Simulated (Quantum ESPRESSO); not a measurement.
# Germanium (Fd-3m): potentials for phonons, part 2 of 2

Wanted: the same phonon run on Germanium (Fd-3m) at several levels.

Quantum ESPRESSO 7.5; DFT LDA, scalar-relativistic, plane waves, PseudoDojo norm-conserving pseudopotentials.

So far. Step 5 (Zone-centre response): The acoustic modes at Γ come out as far as 2.8 cm⁻¹ from zero, where they should vanish, a small numerical error. The relaxed cell has a = 5.620 Å (conventional setting).

### 6. Zone-centre analysis

A rigid shift of the crystal must cost nothing, but grids and finite bases break this; the acoustic sum rule is imposed before the matrix is diagonalised again.

dynmat.in

```
&input
   fildyn = 'g.dyn'
   asr = 'simple'
   fileig = 'dynmat.eig'
/
```

Run with:

```
dynmat.x -in dynmat.in > dynmat.out
```

Output:

```text
[banner, memory and clock lines left out]
Program DYNMAT v.7.5

     Reading Dynamical Matrix from file g.dyn
     ...Force constants read
     ...epsilon and Z* not read (not found on file)
     A direction for q was not specified:TO-LO splitting will be absent

     Polarizability (A^3 units)
     multiply by 1.000000 for Clausius-Mossotti correction
         0.000000    0.000000    0.000000
         0.000000    0.000000    0.000000
         0.000000    0.000000    0.000000

     IR activities are in (D/A)^2/amu units

# mode   [cm-1]    [THz]      IR
    1      0.00    0.0000    0.0000
    2      0.00    0.0000    0.0000
    3      0.00    0.0000    0.0000
    4    286.01    8.5745    0.0000
    5    286.01    8.5745    0.0000
    6    286.01    8.5745    0.0000
```

The job ended after 0.62 s (1 thread of Intel Xeon Platinum 8259CL at 2.50GHz (Skylake/Cascade Lake), shared host).

Read from the output:

* highest optical zone-centre mode (no LO-TO term): 286.0 cm⁻¹
* lowest optical zone-centre mode: 286.0 cm⁻¹

Unit eigenvectors of the mass-weighted matrix after the sum rule; no LO-TO term. Modes at Γ:

```csv
mode,frequency (cm⁻¹),symmetry
1,0.0,acoustic
2,0.0,acoustic
3,0.0,acoustic
4,286.0,T2g
5,286.0,T2g
6,286.0,T2g
```

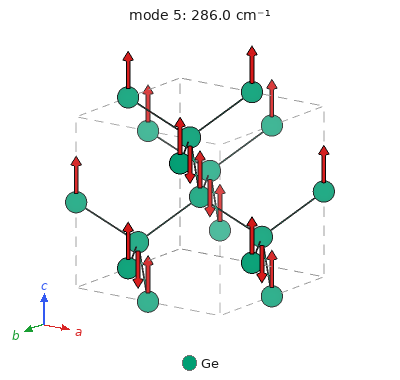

Displacement patterns of mode 5 at Γ; arrows are exaggerated. Some periodic images of atoms are drawn too.

The rule moves no optical mode by more than 0.1 cm⁻¹.

### 7. Relaxing the cell and atoms, LDA, JTH PAW

Each level has its own equilibrium cell, and frequencies belong to that cell.

The potential files change with the level, under the same file names as before.

This step: DFT LDA, scalar-relativistic, plane waves, JTH PAW pseudopotentials (Quantum ESPRESSO 7.5).

relax.in

```
&control
   calculation = 'vc-relax'
   prefix = 'x'
   outdir = './tmp'
   pseudo_dir = './pseudo'
   tprnfor = .true.
   tstress = .true.
   forc_conv_thr = 2.0d-05
   etot_conv_thr = 1.0d-07
   nstep = 40
/
&system
   ibrav = 0
   nat = 2
   ntyp = 1
   ecutwfc = 60
   ecutrho = 300.0
   occupations = 'smearing'
   smearing = 'mv'
   degauss = 0.02
/
&electrons
   conv_thr = 1.0d-11
   mixing_beta = 0.7
   electron_maxstep = 100
/
&ions
/
&cell
   press_conv_thr = 0.2
/
ATOMIC_SPECIES
 Ge     72.6300  Ge.upf
CELL_PARAMETERS angstrom
    -2.810065655    0.000000000    2.810065655
     0.000000000    2.810065655    2.810065655
    -2.810065655    2.810065655    0.000000000
ATOMIC_POSITIONS crystal
 Ge     0.500000000   0.500000000   0.500000000
 Ge     0.250000000   0.250000000   0.250000000
K_POINTS automatic
 12 12 12 0 0 0
```

Run with:

```
OMP_NUM_THREADS=1 mpirun -n 4 pw.x -nk 4 -in relax.in > relax.out
```

Output:

```text
[banners, grids, parts of the stress and lines that vanish by symmetry left out]
[banner, memory and clock lines left out]
Program PWSCF v.7.5

[...]
kinetic-energy cutoff     =      60.0000  Ry
     charge density cutoff     =     300.0000  Ry
     scf convergence threshold =      1.0E-11
[...]
energy convergence thresh.=      1.0E-07
     force convergence thresh. =      2.0E-05
     press convergence thresh. =      2.0E-01
     Exchange-correlation= SLA PW NOGX NOGC
                           (   1   4   0   0   0   0   0)
[...]
48 Sym. Ops., with inversion, found (24 have fractional translation)
[...]
number of k points=    72  Marzari-Vanderbilt smearing, width (Ry)=  0.0200
[...]
End of self-consistent calculation
[...]
the Fermi energy is    10.5729 ev
!    total energy              =    -619.54038057 Ry
[...]
48 Sym. Ops., with inversion, found (24 have fractional translation)
[...]
number of k points=    72  Marzari-Vanderbilt smearing, width (Ry)=  0.0200
[...]
c_bands:  1 eigenvalues not converged
     c_bands:  1 eigenvalues not converged
     c_bands:  1 eigenvalues not converged
     c_bands:  1 eigenvalues not converged
     c_bands:  1 eigenvalues not converged
     c_bands:  1 eigenvalues not converged
[...]
End of self-consistent calculation
[...]
the Fermi energy is    10.4984 ev
!    total energy              =    -619.54039884 Ry
[...]
convergence has been achieved in  11 iterations
[...]
atom    1 type  1   force =    -0.00000000    0.00000000    0.00000000
     atom    2 type  1   force =     0.00000000   -0.00000000   -0.00000000
     Total force =     0.000000     Total SCF correction =     0.000000
[...]
total   stress  (Ry/bohr**3)                   (kbar)     P=       -0.07
[...]
XML data file, charge density, pseudopotentials, collected wavefunctions
```

Elapsed: 5.2 min, on 4 MPI ranks.

Step by step:

```csv
step,energy less that of the first step (eV),largest force (eV/Å),pressure (GPa),volume (Å³)
1,0.0000,0.0000,0.30,44.38
2,-0.0001,0.0000,0.19,44.45
3,-0.0002,0.0000,0.08,44.52
4,-0.0002,0.0000,-0.01,44.58
5,-0.0002,0.0000,0.00,44.58
6,-0.0002,0.0000,-0.01,44.58
```

```csv
"conventional cell, symmetrised",before,after,change
a (Å),5.620,5.628,+0.1 %
b (Å),5.620,5.628,+0.1 %
c (Å),5.620,5.628,+0.1 %
volume (Å³/atom),22.19,22.29,+0.4 %
```

The relaxed structure:

```
CELL_PARAMETERS angstrom
-2.81425 0.00000 2.81425
0.00000 2.81425 2.81425
-2.81425 2.81425 0.00000
ATOMIC_POSITIONS crystal
Ge 0.50000 0.50000 0.50000
Ge 0.25000 0.25000 0.25000
```

This step gave:

* volume per atom: 22.29 Å³
* pressure: -0.007000 GPa

The volume changes by +0.4 % from the cell with which this run began.

### 8. Ground state, LDA, JTH PAW

scf.in

```
&control
   calculation = 'scf'
   prefix = 'x'
   outdir = './tmp'
   pseudo_dir = './pseudo'
   tprnfor = .true.
   tstress = .true.
/
&system
   ibrav = 0
   nat = 2
   ntyp = 1
   ecutwfc = 50.0
   ecutrho = 250.0
   occupations = 'smearing'
   smearing = 'mv'
   degauss = 0.02
/
&electrons
   conv_thr = 1.0d-12
   mixing_beta = 0.7
   electron_maxstep = 100
/
ATOMIC_SPECIES
 Ge     72.6300  Ge.upf
CELL_PARAMETERS angstrom
    -2.814248563    0.000000000    2.814248563
     0.000000000    2.814248563    2.814248563
    -2.814248563    2.814248563    0.000000000
ATOMIC_POSITIONS crystal
 Ge     0.500000000   0.500000000   0.500000000
 Ge     0.250000000   0.250000000   0.250000000
K_POINTS automatic
 12 12 12 0 0 0
```

Run with:

```
OMP_NUM_THREADS=1 mpirun -n 4 pw.x -nk 4 -in scf.in > scf.out
```

Output:

```text
[banners, grids, parts of the stress and lines that vanish by symmetry left out]
[banner, memory and clock lines left out]
Program PWSCF v.7.5

[...]
kinetic-energy cutoff     =      50.0000  Ry
     charge density cutoff     =     250.0000  Ry
     scf convergence threshold =      1.0E-12
[...]
Exchange-correlation= SLA PW NOGX NOGC
                           (   1   4   0   0   0   0   0)
[...]
48 Sym. Ops., with inversion, found (24 have fractional translation)
[...]
number of k points=    72  Marzari-Vanderbilt smearing, width (Ry)=  0.0200
[...]
End of self-consistent calculation
[...]
the Fermi energy is    10.4984 ev
!    total energy              =    -619.54020270 Ry
[...]
convergence has been achieved in   9 iterations
[...]
atom    1 type  1   force =     0.00000000    0.00000000    0.00000000
     atom    2 type  1   force =     0.00000000    0.00000000    0.00000000
     Total force =     0.000000     Total SCF correction =     0.000000
[...]
total   stress  (Ry/bohr**3)                   (kbar)     P=       -1.13
[...]
XML data file, charge density, pseudopotentials, collected wavefunctions
```

Elapsed: 25 s, on 4 MPI ranks; 1.7 min of CPU time.

Numbers from this step:

* pressure: -0.1130 GPa

### 9. Zone-centre response, LDA, JTH PAW

It starts from a fresh copy of the ground state of step 8.

ph.in

```
phonons
&inputph
   prefix = 'x'
   outdir = './tmp'
   fildyn = 'g.dyn'
   tr2_ph = 1.0d-18
   alpha_mix(1) = 0.4
   nmix_ph = 8
/
0.000000000000 0.000000000000 0.000000000000
```

Run with:

```
OMP_NUM_THREADS=1 mpirun -n 4 ph.x -nk 4 -in ph.in > ph.out
```

Output:

```text
[banners, grids, parts of the stress and lines that vanish by symmetry left out]
[banner, memory and clock lines left out]
Program PHONON v.7.5

[...]
Exchange-correlation= PW
                           (   1   4   0   0   0   0   0)
[...]
kinetic-energy cut-off    =      50.0000  Ry
     charge density cut-off    =     250.0000  Ry
     convergence threshold     =      1.0E-18
[...]
Exchange-correlation= PW
                           (   1   4   0   0   0   0   0)
[...]
q = (   0.0000000   0.0000000   0.0000000 )
     49 Sym.Ops. (with q -> -q+G )
     G cutoff =  358.2060  (  20107 G-vectors)     FFT grid: ( 40, 40, 40)
     G cutoff =  286.5648  (  14331 G-vectors)  smooth grid: ( 36, 36, 36)
     number of k points=    72  Marzari-Vanderbilt smearing, width (Ry)=  0.0200
[...]
Mode symmetry, O_h (m-3m)  point group:
[...]
Representation #   1 modes #   1   2   3
[...]
End of self-consistent calculation
     Convergence has been achieved
     Representation #   2 modes #   4   5   6
[...]
End of self-consistent calculation
     Convergence has been achieved
[...]
q = (    0.000000000   0.000000000   0.000000000 )
[...]
freq (    1) =      -0.210555 [THz] =      -7.023360 [cm-1]
     freq (    2) =      -0.210555 [THz] =      -7.023360 [cm-1]
     freq (    3) =      -0.210555 [THz] =      -7.023360 [cm-1]
     freq (    4) =       8.554506 [THz] =     285.347615 [cm-1]
     freq (    5) =       8.554506 [THz] =     285.347615 [cm-1]
     freq (    6) =       8.554506 [THz] =     285.347615 [cm-1]
[...]
Mode symmetry, O_h (m-3m)  point group:
     freq (   1-   3) =         -7.0  [cm-1]   --> T_1u G_15  G_4- I
     freq (   4-   6) =        285.3  [cm-1]   --> T_2g G_25' G_5+ R
```

Elapsed: 6.3 min, on 4 MPI ranks.

This step gave:

* largest acoustic frequency at the zone centre before the sum rule: -7.02 cm⁻¹
* highest optical zone-centre mode (no LO-TO term): 285.4 cm⁻¹
* lowest optical zone-centre mode: 285.4 cm⁻¹

The acoustic modes at Γ come out as far as 7.0 cm⁻¹ from zero, where they should vanish, a small numerical error.

### 10. Modes with the sum rule, LDA, JTH PAW

dynmat.in is that of step 6.

Run with:

```
dynmat.x -in dynmat.in > dynmat.out
```

Output:

```text
[banner, memory and clock lines left out]
Program DYNMAT v.7.5

     Reading Dynamical Matrix from file g.dyn
     ...Force constants read
     ...epsilon and Z* not read (not found on file)
     A direction for q was not specified:TO-LO splitting will be absent

     Polarizability (A^3 units)
     multiply by 1.000000 for Clausius-Mossotti correction
         0.000000    0.000000    0.000000
         0.000000    0.000000    0.000000
         0.000000    0.000000    0.000000

     IR activities are in (D/A)^2/amu units

# mode   [cm-1]    [THz]      IR
    1     -0.00   -0.0000    0.0000
    2      0.00    0.0000    0.0000
    3      0.00    0.0000    0.0000
    4    285.43    8.5571    0.0000
    5    285.43    8.5571    0.0000
    6    285.43    8.5571    0.0000
```

The job ended after 0.6 s (1 thread).

Unit eigenvectors of the mass-weighted matrix after the sum rule; no LO-TO term. Modes at Γ:

```csv
mode,frequency (cm⁻¹),symmetry
1,0.0,acoustic
2,0.0,acoustic
3,0.0,acoustic
4,285.4,T2g
5,285.4,T2g
6,285.4,T2g
```

With LDA and JTH PAW the highest optical mode lies at 285 cm⁻¹, -0.2 % from the first level, in a cell 0.4 % larger.

### 11. The ladder

Simple sum rule. Levels:

```csv
functional,potentials,ecutwfc (Ry),k mesh,volume (Å³/atom),pressure (GPa),gap (eV),optical mode 1 (cm⁻¹),optical mode 2 (cm⁻¹),optical mode 3 (cm⁻¹),mean ε∞,CPU time (s)
LDA,PseudoDojo norm-conserving,78,12x12x12,22.19,-0.02,0,286,286,286,–,2642
LDA,JTH PAW,50,12x12x12,22.29,-0.11,0,285.4,285.4,285.4,–,1613
```

### 12. Summary of results

```
space group after relaxation                                                        : Fd-3m
volume per atom                                                                     : 22.2 Å³
highest optical zone-centre mode (no LO-TO term)                                    : 286.0 cm⁻¹
imaginary optical modes at the zone centre, first level (no q mesh in this session) : none
highest listed optical mode, LDA with PseudoDojo NC                                 : 286.0 cm⁻¹
highest listed optical mode, LDA with JTH PAW                                       : 285.4 cm⁻¹
```

**Reading.** Counted from their means, the levels span 0.4 % in volume and 0.2 % in the highest listed mode, with one functional throughout. Left out of this account: PBE+D3(BJ) with GBRV ultrasoft, since it is gradient-corrected and no frozen-mode check or second program bears its response out; PBE with PseudoDojo NC, since its response did not finish; PBEsol with PseudoDojo NC, since its response did not finish; Wu-Cohen GGA with GBRV ultrasoft, since it is gradient-corrected and no frozen-mode check or second program bears its response out; vdW-DF-cx with GBRV ultrasoft, since it is gradient-corrected and no frozen-mode check or second program bears its response out. What is said of the levels holds for those shown. At the LDA level the optical modes of Germanium (Fd-3m) at the zone centre lie at 286 cm⁻¹. These are harmonic frequencies at zero temperature: anharmonic shifts and linewidths and thermal expansion are left out. In a metal the frequencies hang on the k mesh and the smearing, most of all near Kohn anomalies. This level closes the gap of a semiconductor at Γ; on a mesh that holds Γ the partly filled states there soften the zone-centre modes by up to a few per cent.

[Host names and launcher messages were left out of these logs when they were recorded.]

[Logs are printed without paths, hosts, clocks, repeated set-up lines and the standing remarks that a program may print on its own settings, such as how far it seeks lower states.]

[Hosts, paths, dates, database ids (printed as entryN), source tags and the programs' standing remarks are cut or masked in the printed files.]
